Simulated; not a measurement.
# The crystal structure of Rb₂P₃

Rb₂P₃ (space group Fmmm, No. 69), with a = 9.093 Å, b = 9.792 Å and c = 14.865 Å. This is the relaxed structure, by PBE.

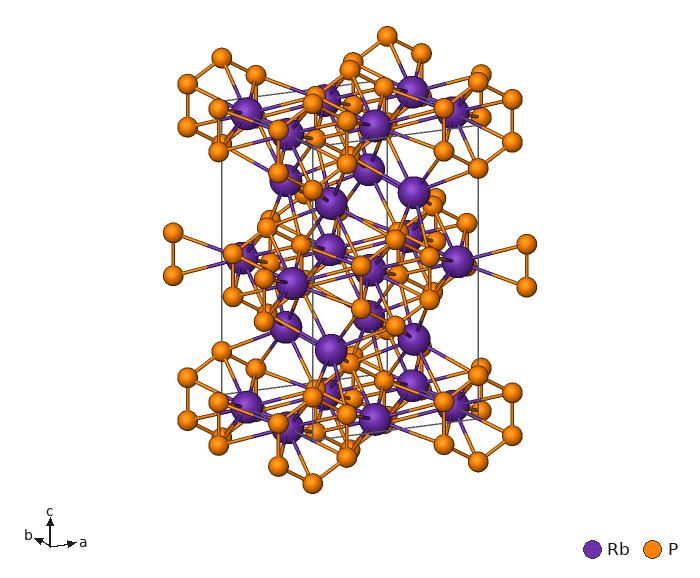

Thin lines mark the conventional cell. Atoms beyond the cell are drawn where they complete the neighbours of those inside.

Of the 16 Rb atoms in the cell, 8 have eight P neighbours, 3.61–3.67 Å away. The other 8 have ten P neighbours, six at 3.47–3.48 Å and four at 3.62 Å. Each P is bound to two P and six Rb. Taken together, the bonds run through the whole crystal in three dimensions.

The conventional cell holds 8 formula units in 1323.6 Å³, which makes a density of 2.65 g/cm³. The structure is taken as given: this run doesn't tell whether it is the form that the compound takes at room conditions.

The run (cell relaxation, PBE, Rb2P3, 10 atoms, k-mesh 5×5×5, cutoff 420 eV) took 72 s on 1 thread of Arm Neoverse V2, shared host.
